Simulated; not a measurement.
# How the atoms of CaB₆ vibrate

CaB₆ (space group Pm3̄m, No. 221), a = 4.148 Å. Drawn are three of the zone-centre modes. The arrows give direction and relative size of each atom's displacement. Modes computed with PBE by linear response (a plane-wave cutoff of 420 eV and 8 × 8 × 8 k-points), at the computed lattice constants.

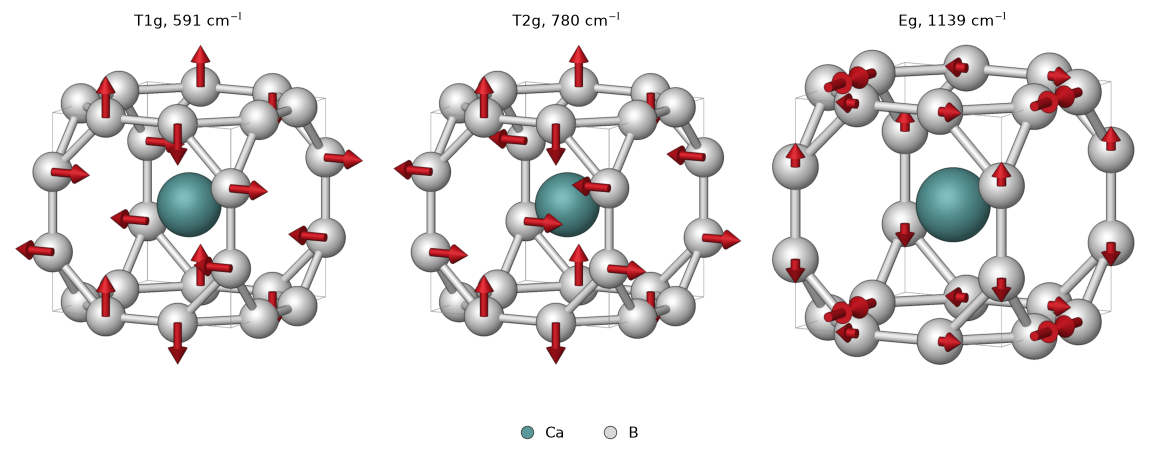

- The T1g mode at 591 cm⁻¹ is threefold, so the motion can also point elsewhere; in it the Ca atom stays at rest and the B atoms move.
- The T2g mode at 780 cm⁻¹ is threefold, so the motion can also point elsewhere; in it only B atoms move.
- The Eg mode at 1139 cm⁻¹ is twofold, so the motion can also point elsewhere; in it only B atoms move.

The run (DFPT phonons, PBE, CaB6, 7 atoms, k-mesh 8×8×8, cutoff 420 eV) took 28 s on 4 threads of AMD EPYC (Zen 3), shared host.
